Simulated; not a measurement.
# HfSnO4: from a guess to a relaxed structure, part 3 of 3

Aim: relax a trial structure of HfSnO4 and see where it ends.

DFT PBE, scalar-relativistic, plane waves, PAW. The steps go on from the part before.

## 4. Relaxation on the finer mesh

The end of the coarse run is made exact in the group found at a tolerance of 0.06 Å and reduced to its primitive cell, now 6 atoms.

Contents of input.yaml:

```yaml
crystal:
  lattice:
    - [3.4285411135, -3.455066307, 0.0]
    - [3.4285411135, 3.455066307, 0.0]
    - [0.0, 0.0, 3.2275416233]
  atoms:
    - { symbol: Hf, position: [0.0, 0.0, 0.5] }
    - { symbol: Sn, position: [0.5, 0.5, 0.0] }
    - { symbol: O, position: [0.305654449, 0.694345551, 0.5] }
    - { symbol: O, position: [0.1944005003, 0.1944005003, 0.0] }
    - { symbol: O, position: [0.8055994997, 0.8055994997, 0.0] }
    - { symbol: O, position: [0.694345551, 0.305654449, 0.5] }
basis:
  ecutwfc: 420
kpoints:
  mp_grid: { grid: [6, 6, 8] }
hamiltonian:
  xc: pbe
scf:
  occupations: { method: gaussian, width: 0.02 }
output:
  forces: true
  stress: true
  eigenvalues: true
  write_density: true
  write_potential: true
  elf: true
  volumetric_format: npy
relax:
  adjacent_minimum: "off"
  f_tol: 0.01
  max_steps: 80
  cell: { stress_tol: 0.05 }
```

Launch:

```sh
> dft run input.yaml --threads 1 --pin off --max-ram 2560MiB --backend cpu --events-out ev --progress --plain --runs-dir out
```

Output, cut to the lines that bear on the results:

```text
Warning: RAYON_NUM_THREADS=1 ignored (pool sized by the plan → 1); use --threads N
[...]
Pseudopotentials: kind: paw
Pseudopotential: Hf, paw, valence charge 26, recommended cutoff 420 eV (normal), Hf.paw
Pseudopotential: Sn, paw, valence charge 14, recommended cutoff 420 eV (normal), Sn.paw
Pseudopotential: O, paw, valence charge 6, recommended cutoff 420 eV (normal), O.paw
Functional definition: PBE
[...]
Crystal: 6 atoms, lattice volume = 76.466 Å³
[...]
    - [-2.998437158400363e-20, 1.4645014484157772e-34, 3.2277276510391344]
  atoms:
    - { symbol: Hf, position: [5.05780228625643e-24, 1.3125606547989318e-21, 0.5] }
    - { symbol: Sn, position: [0.5, 0.5, 1.504632769052528e-36] }
    - { symbol: O, position: [0.3056277893410157, 0.6943722106589842, 0.5] }
    - { symbol: O, position: [0.19436495986910315, 0.19436495986910315, 4.191509247800354e-21] }
    - { symbol: O, position: [0.805635040130897, 0.805635040130897, -4.191509247800353e-21] }
    - { symbol: O, position: [0.6943722106589842, 0.3056277893410157, 0.5] }
```

Run time: 17 s. Hardware: 1 thread of Intel Xeon 6975P-C (Granite Rapids), shared host; peak memory 0.54 GiB.

The steps of the relaxation:

```csv
step,energy from step 1 (eV/cell),largest force component (eV/Å),pressure (GPa),volume (Å³)
1,0.0000,0.0069,0.02,76.47
2,0.0000,0.0004,0.00,76.47
3,0.0000,0.0004,0.00,76.47
```

Step 1 is the start. Step 3 repeats the geometry before it on a plane-wave basis chosen anew for that cell, so its energy need not be comparable with the rows above.

Lengths and angles in the start's conventional setting:

|  | before | after | change |
| --- | --- | --- | --- |
| a (Å) | 6.857 | 6.858 | 0.0 % |
| b (Å) | 6.910 | 6.910 | 0.0 % |
| c (Å) | 3.228 | 3.228 | 0.0 % |
| volume (Å³/atom) | 12.74 | 12.75 | 0.0 % |
| shortest distance (Å) | 2.093 | 2.093 | 0.0 % |
| space group (0.01 Å) | Cmmm | Cmmm | same |

Forces and stress were held to the start's 8 operations: a distortion of lower symmetry was not tested.

Axes a, b and c in the maps are those of this run's conventional cell (a, b, c = 6.858, 6.910, 3.228 Å).

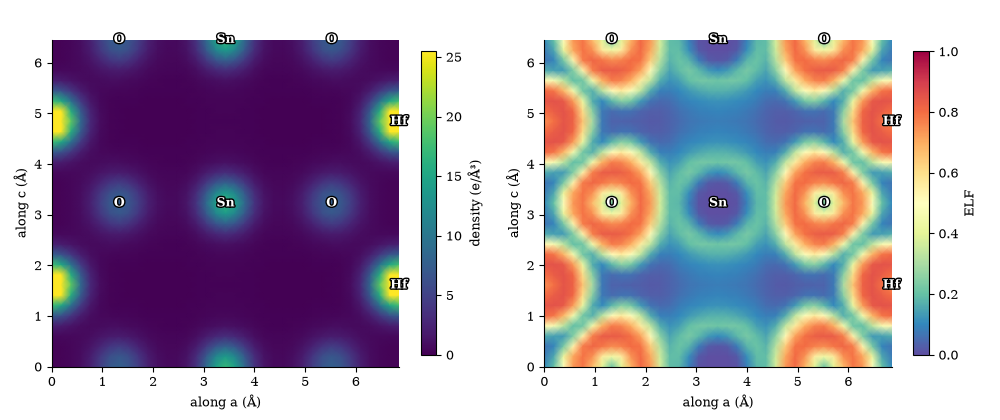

Density (left) and ELF (right) in a lattice plane of the grid's cell (edges 6.86 and 3.23 Å, at 0.000 of the third edge), which holds Hf and Sn and O. Only atoms in the plane are labelled; the density scale stops at 25.46 e/Å³. Both are smooth fields of the valence electrons: close to the nuclei they are not physical.

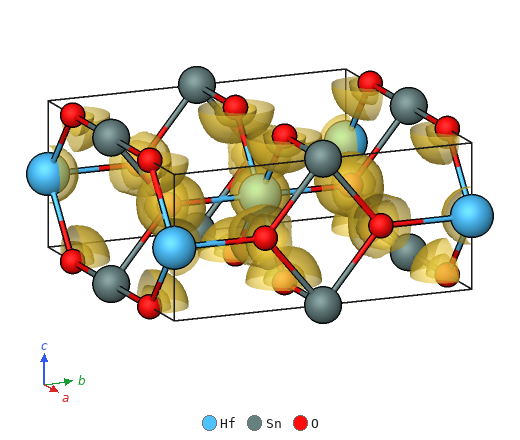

Surface of ELF = 0.78, drawn in one cell.

Maxima of ELF outside the ion cores: 0.86 beside O, off the lines to its neighbours, 0.6 Å from O; 0.84 in the shell around O, 0.6 Å from O.

## 5. Changed: ecutrho_ratio 12

input.yaml: that of step 4 with these lines changed.

```diff
@@ -14,2 +14,3 @@
   ecutwfc: 420
+  ecutrho_ratio: 12
 kpoints:
@@ -22,8 +23,4 @@
   forces: true
+  eigenvalues: true
   stress: true
-  eigenvalues: true
-  write_density: true
-  write_potential: true
-  elf: true
-  volumetric_format: npy
 relax:
```

Launch:

```sh
> dft run input.yaml --threads 1 --pin off --max-ram 2560MiB --backend cpu --events-out ev --progress --plain --runs-dir out
```

Output:

```text
Warning: RAYON_NUM_THREADS=1 ignored (pool sized by the plan → 1); use --threads N
Engine: dft, x86_64-unknown-linux-gnu
Pseudopotentials: kind: paw
Pseudopotential: Hf, paw, valence charge 26, recommended cutoff 420 eV (normal), Hf.paw
Pseudopotential: Sn, paw, valence charge 14, recommended cutoff 420 eV (normal), Sn.paw
Pseudopotential: O, paw, valence charge 6, recommended cutoff 420 eV (normal), O.paw
Functional definition: PBE
  parameter kappa = 0.804
  parameter beta = 0.06672455060314922
  exchange = pbe_x(kappa = kappa, mu = beta*pi^2/3)
  correlation = pbe_c(beta = beta)
Crystal: 6 atoms, lattice volume = 76.466 Å³
Basis set: ecut = 420 eV, 1495 PW (Γ), exchange–correlation on 120×120×80 points (8 copies of the dense FFT grid, shifted against one another)
Bands: 39, of which v1, the nominal top of the filled ones, is band 32 counted from 1 (31 counted from 0)
Symmetry: 8 space group operations
Space group: Cmmm (ITA 65), of the structure as read, at distance tolerance 4.2e-5 Å
k-points: 65 of 288
Non-local potential: Hf, projectors of the file, l = 0: 3, l = 1: 2, l = 2: 2, l = 3: 3
Non-local potential: Sn, projectors of the file, l = 0: 2, l = 1: 2, l = 2: 2, l = 3: 2
Non-local potential: O, projectors of the file, l = 0: 2, l = 1: 2, l = 2: 1
PAW form: soft (Blöchl's): semilocal exchange-correlation on the pseudo side does not see the compensation charge
PAW one-centre angular grid: Hf, 590 points (default); XC on 64 Gauss nodes
PAW one-centre angular grid: Sn, 590 points (default); XC on 64 Gauss nodes
PAW one-centre angular grid: O, 110 points (default); XC on 64 Gauss nodes
Initial density: superposition of atomic densities (neutral atoms: chi_scale 0, normalization atom), corrected by the library's trained network
Initial wavefunctions: pseudopotential atomic-orbital guess
Functional: x = pbe(κ = 0.804, μ = 0.2195149727645171), c = pbe(β = 0.06672455060314922)
SCF iter   1: F=—  HF=-24020.566520 eV  |F-HF|=—  |Δ(HF+E_count)|=         —  Δρ=3.07e-3  dr2=7.56e-3  ethr=1.77e-3  ⟨swp⟩=6.1  Hψ=9777  notcnv=0
preconditioner: auto → Resta (q_TF=auto, 2.649 Å⁻¹)  ε∞=4.3  [insulator: Δε(μ)=2.182 eV  Ē_g=18.376 eV  σ=0.020 eV  W_gap=1.00  n_scr=22 (ndim 8)  ℏωp=33.4 eV  f_vac=0.069  D(μ)=0.00/eV (n_scr^D=0)  ε∞_Penn≈4.3]
SCF iter   2: F=—  HF=-24020.565587 eV  |F-HF|=—  |Δ(HF+E_count)|=   9.33e-4  Δρ=1.56e-3  dr2=1.55e-3  ethr=1.18e-5  ⟨swp⟩=2.0  Hψ=4825  notcnv=0  defer=164
SCF iter   3: F=—  HF=-24020.565452 eV  |F-HF|=—  |Δ(HF+E_count)|=   1.35e-4  Δρ=6.93e-4  dr2=4.13e-4  ethr=2.43e-6  ⟨swp⟩=2.0  Hψ=3138  notcnv=0  defer=164
SCF iter   4: F=—  HF=-24020.565405 eV  |F-HF|=—  |Δ(HF+E_count)|=   4.71e-5  Δρ=1.42e-4  dr2=1.44e-5  ethr=6.45e-7  ⟨swp⟩=2.0  Hψ=3123  notcnv=0  defer=164
SCF iter   5: F=—  HF=-24020.565408 eV  |F-HF|=—  |Δ(HF+E_count)|=   3.32e-6  Δρ=6.62e-5  dr2=3.01e-6  ethr=2.25e-8  ⟨swp⟩=2.0  Hψ=4447  notcnv=0  defer=164
SCF iter   6: F=—  HF=-24020.565407 eV  |F-HF|=—  |Δ(HF+E_count)|=   7.30e-7  Δρ=2.64e-5  dr2=4.56e-7  ethr=4.70e-9  ⟨swp⟩=2.0  Hψ=4451  notcnv=0  defer=164
SCF iter   7: F=-24020.565407 eV  HF=-24020.565407 eV  |F-HF|=2.57e-8  |Δ(HF+E_count)|=   9.91e-8  Δρ=8.70e-6  dr2=5.08e-8  ethr=1.56e-10  ⟨swp⟩=9.4  Hψ=11088  notcnv=0
SCF 1 converged in 7 iterations: F = -24020.565407 eV  dr2 = 5.08e-8
relax step   1: F+E_penalty+E_count = -24020.56540707 eV  Δ(F+E_penalty+E_count) = +0.000e0 eV  max|allowed force component| = 6.883e-3 eV/Å  Δτ_max = 0.0000 Å  P = +0.019 GPa  Ω = 76.466 Å³  (7 SCF iters, dr2 threshold 1.00e-7 eV, accepted)
Crystal: 6 atoms, lattice volume = 76.473 Å³
Initial density: handed on by an earlier stage of this run
Initial wavefunctions: those handed on with the density
iter 1 solved again at ethr=2.03e-9 eV; its pass at ethr=3.10e-3 eV (dr2=1.30e-6 eV) is discarded
SCF iter   1: F=—  HF=-24020.565377 eV  |F-HF|=—  |Δ(HF+E_count)|=         —  Δρ=4.55e-5  dr2=1.28e-6  ethr=2.03e-9  ⟨swp⟩=2.0  Hψ=12020  notcnv=0
preconditioner: auto → Resta (q_TF=auto, 2.649 Å⁻¹)  ε∞=4.3  [insulator: Δε(μ)=2.162 eV  Ē_g=18.376 eV  σ=0.020 eV  W_gap=1.00  n_scr=22 (ndim 8)  ℏωp=33.4 eV  f_vac=0.069  D(μ)=0.00/eV (n_scr^D=0)  ε∞_Penn≈4.3]
SCF iter   2: F=—  HF=-24020.565378 eV  |F-HF|=—  |Δ(HF+E_count)|=   1.37e-6  Δρ=1.73e-5  dr2=1.60e-7  ethr=2.00e-9  ⟨swp⟩=2.0  Hψ=3859  notcnv=0
SCF iter   3: F=—  HF=-24020.565378 eV  |F-HF|=—  |Δ(HF+E_count)|=   1.00e-8  Δρ=9.33e-6  dr2=4.73e-8  ethr=2.50e-10  ⟨swp⟩=2.4  Hψ=3943  notcnv=0
SCF iter   4: F=-24020.565378 eV  HF=-24020.565378 eV  |F-HF|=2.12e-9  |Δ(HF+E_count)|=   1.32e-8  Δρ=2.35e-6  dr2=5.21e-9  ethr=1.44e-11  ⟨swp⟩=3.1  Hψ=10597  notcnv=0
SCF 2 converged in 4 iterations: F = -24020.565378 eV  dr2 = 5.21e-9
relax step   2: F+E_penalty+E_count = -24020.56537798 eV  Δ(F+E_penalty+E_count) = +2.910e-5 eV  max|allowed force component| = 3.691e-4 eV/Å  Δτ_max = 0.0002 Å  P = +0.003 GPa  Ω = 76.473 Å³  energy of the carried Pulay correction = -3.453e-5 eV  (4 SCF iters, dr2 threshold 9.22e-9 eV, accepted)
Initial wavefunctions: pseudopotential atomic-orbital guess (no wavefunctions were taken with the density)
iter 1 solved again at ethr=2.76e-8 eV; its pass at ethr=3.10e-3 eV (dr2=1.77e-5 eV) is discarded
SCF iter   1: F=—  HF=-24020.565422 eV  |F-HF|=—  |Δ(HF+E_count)|=         —  Δρ=2.76e-6  dr2=6.05e-9  ethr=2.76e-8  ⟨swp⟩=4.0  Hψ=17396  notcnv=0
SCF iter   2: F=—  HF=-24020.565425 eV  |F-HF|=—  |Δ(HF+E_count)|=   2.92e-6  Δρ=1.81e-6  dr2=2.03e-9  ethr=9.46e-12  ⟨swp⟩=3.0  Hψ=5547  notcnv=0
SCF iter   3: F=—  HF=-24020.565425 eV  |F-HF|=—  |Δ(HF+E_count)|=  5.17e-10  Δρ=1.02e-6  dr2=8.62e-10  ethr=3.17e-12  ⟨swp⟩=2.2  Hψ=3686  notcnv=0
SCF iter   4: F=—  HF=-24020.565425 eV  |F-HF|=—  |Δ(HF+E_count)|=  5.75e-10  Δρ=5.38e-7  dr2=2.34e-10  ethr=1.35e-12  ⟨swp⟩=2.0  Hψ=3267  notcnv=0
SCF iter   5: F=-24020.565425 eV  HF=-24020.565425 eV  |F-HF|=3.64e-12  |Δ(HF+E_count)|=  1.20e-10  Δρ=1.42e-7  dr2=2.44e-11  ethr=1.00e-12  ⟨swp⟩=3.9  Hψ=9352  notcnv=0
SCF 3 converged in 5 iterations: F = -24020.565425 eV  dr2 = 2.44e-11
relax step   3: F+E_penalty+E_count = -24020.56542466 eV  Δ(F+E_penalty+E_count) = -4.669e-5 eV  max|allowed force component| = 3.728e-4 eV/Å  Δτ_max = 0.0000 Å  P = +0.003 GPa  Ω = 76.473 Å³  stress off target by 1.12e-2 GPa  SCF on the basis re-selected at this cell (its energy is not comparable with the rows above)  (5 SCF iters)
basis re-selected at this cell: Δ(F+E_penalty+E_count) = -4.669e-5 eV, ΔP = +0.001 GPa vs the last step (what re-selecting the basis moved, of the pressure what is left beyond the Pulay correction that the steps carried, after the strain that the cell walked since its last selection, with what the two solves' SCF thresholds leave and, on support functions, any second-order correction that the steps lacked; it is no measure of the basis error at this ecutwfc). This SCF's stress stands 1.12e-2 GPa from its target on what of the cell is left free (relax.cell.stress_tol is 5.00e-2 GPa) and its largest allowed force component is 3.73e-4 eV/Å (relax.f_tol is 1.00e-2 eV/Å): within both
SCF converged after 5 iterations
Free energy (F): -24020.565425 eV
Harris-Foulkes:  -24020.565425 eV  (|F-HF|=3.64e-12)
Internal energy: -24020.565425 eV  (E = F + TS)
E sigma→0 (E₀):  -24020.565425 eV
Fermi energy:    11.444206 eV
--- Per-component energies (eV) ---
  E_band       = -177.433624
  E_kinetic    = 1308.691015
  E_local      = -8482.151650  (includes V_loc(G=0)·N_el)
  E_nonlocal   = -1080.015581
  E_hartree    = 3950.913688
  E_xc         = -973.596780
  E_vxc        = -734.414214  (∫ρ·V_xc dr)
  E_paw        = -11707.610707  (= ΣΔE_a)
  E_vpaw       = 908.629198  (= ΣTr[D̂ρ^β])
  E_aug_tail   = 0.000009  (compensation charges beyond the density's cutoff)
  E_ewald      = -7036.795418
  E_smearing   = -0.000000  (= −TS)
  E_closure    = -0.000000  (closes the sum)
  Σ components = -24020.565425   (vs F -24020.565425, Δ=0.00e0)
--- Forces (eV/Å), atoms counted from 1 ---
  atom   1  Hf    -0.00000000     0.00000000     0.00000000
  atom   2  Sn    -0.00000000     0.00000000     0.00000000
  atom   3  O      0.00000000    -0.00037284     0.00000000
  atom   4  O     -0.00005957    -0.00000000     0.00000000
  atom   5  O      0.00005957     0.00000000    -0.00000000
  atom   6  O      0.00000000     0.00037284    -0.00000000
  max |Σ_I F_I| component: 5.42e-20 eV/Å
--- Stress (GPa, compression-positive) ---
        0.011184      -0.000000       0.000000
       -0.000000       0.002213      -0.000000
        0.000000      -0.000000      -0.002902
  P = ⅓ Tr σ = 0.0035 GPa (0.035 kbar)
--- Band table (eV; the first three rows and the last of 65) ---
  k-point 0: bands = ["-50.1509", "-18.9938", "-18.8948", "-18.7118", "-10.2943", "-9.7702", "-9.7409", "-9.6433", "-9.5659", "-7.7675", "-6.1072", "-5.9052", "-5.7220", "-0.0098", "-0.0061", "-0.0013", "0.0285", "0.0322", "0.0412", "0.0586", "3.5535", "6.7747", "6.7748", "6.9408", "6.9544", "7.4230", "8.1322", "8.9387", "9.4239", "9.7425", "9.7624", "10.3631", "12.5253", "14.7640", "16.3685", "16.7077", "16.8667", "19.5490", "20.0202"]
  k-point 1: bands = ["-50.1481", "-18.9724", "-18.8889", "-18.8043", "-10.2376", "-9.8502", "-9.7488", "-9.6410", "-9.5784", "-7.6436", "-5.9968", "-5.9159", "-5.6920", "-0.0053", "-0.0033", "0.0014", "0.0292", "0.0316", "0.0336", "0.0509", "3.6268", "6.4707", "6.5606", "6.9095", "7.3340", "7.6882", "8.1716", "8.3363", "8.8833", "9.6818", "9.7676", "10.2561", "13.1315", "15.2125", "16.2965", "16.6952", "17.4386", "19.1212", "19.7619"]
  k-point 2: bands = ["-50.1412", "-19.0193", "-18.9201", "-18.8745", "-10.1089", "-10.0822", "-9.6870", "-9.6354", "-9.6085", "-7.3345", "-6.2159", "-5.6400", "-5.4749", "-0.0000", "0.0030", "0.0071", "0.0220", "0.0249", "0.0332", "0.0409", "3.7639", "5.8786", "6.3759", "7.2509", "7.2975", "7.5633", "7.8768", "8.2656", "8.3878", "9.4710", "9.6345", "9.9242", "14.3435", "15.9722", "16.2354", "16.3105", "18.7729", "18.8615", "18.9986"]
  k-point 64: bands = ["-50.1314", "-19.3042", "-18.8580", "-18.8467", "-10.3636", "-9.9649", "-9.6516", "-9.6231", "-9.5575", "-6.7489", "-6.5911", "-5.5552", "-4.9223", "-0.0109", "0.0079", "0.0112", "0.0137", "0.0146", "0.0570", "0.0674", "3.3955", "5.0514", "5.1510", "6.8498", "6.9313", "7.3874", "8.9452", "9.1315", "9.3692", "9.4033", "9.5664", "9.9230", "15.4001", "15.4727", "15.5963", "16.6412", "18.1338", "18.5748", "20.7098"]
--- Relaxed structure (2 steps of the walk, 2 accepted, 1 SCFs on fresh bases) ---
  F+E_penalty+E_count = -24020.56542466 eV   max|allowed force component| = 3.728e-4 eV/Å   (the final SCF, on the basis selected at the relaxed cell)
  cell:  # Å, volume = 76.4731 Å³
    - [3.4289174336951245, -3.4548170144477988, -3.186926723495041e-20]
    - [3.4289174336951245, 3.4548170144477988, -3.1869267234949786e-20]
    - [-3.0000919662260994e-20, 2.9290028968315543e-34, 3.2277278135378755]
  atoms:
    - { symbol: Hf, position: [3.76158192263132e-36, 3.76158192263132e-36, 0.49999999999999994] }
    - { symbol: Sn, position: [0.5, 0.5, -1.504632769052528e-36] }
    - { symbol: O, position: [0.30562776648519063, 0.6943722335148093, 0.49999999999999994] }
    - { symbol: O, position: [0.19436493345550537, 0.19436493345550537, 4.1946243715151724e-21] }
    - { symbol: O, position: [0.8056350665444946, 0.8056350665444946, -4.194624371515176e-21] }
    - { symbol: O, position: [0.6943722335148093, 0.30562776648519063, 0.49999999999999994] }
```

Run time: 17 s. Hardware: 1 thread of Intel Xeon 6975P-C (Granite Rapids), shared host; peak memory 0.68 GiB.

```
    run     ending  energy change  pressure (GPa)  gap (eV)  force (eV/Å)  cycles  time
 step 4  converged              0             0.0      2.16          0.00       -  17 s
variant  converged   0.0 meV/atom             0.0      2.16          0.00       -  17 s
```

Changing the numerical grids hardly moves the energy: 0.0 meV/atom.

## 6. Results

This closing draws on all 3 parts. Changes of volume or cell count from the first structure of part 1.

| quantity | value |
| --- | --- |
| symmetry at the end (tolerance 0.02 Å) | space group Cmmm (No. 65) |
| conventional cell | a = 6.858 Å, b = 6.910 Å, c = 3.228 Å, α = 90.00°, β = 90.00°, γ = 90.00° |
| volume | 12.75 Å³/atom |
| energy over the elements (uncorrected; H, N, O, F and Cl as molecules), grey Sn | -2.52 eV/atom |
| gap on the mesh | 2.16 eV |

**Reading.** The symmetry goes from space group Imma (No. 74) to space group Cmmm (No. 65), and the volume per atom shrinks by 8.9 % from the first guess. A negative formation energy is needed for stability but isn't enough; other structures and compounds were not set against it here. No finished test with a distortion of lower symmetry is shown, so the end may be a saddle point. These runs have no spin-orbit coupling; with Hf it would split and shift bands.
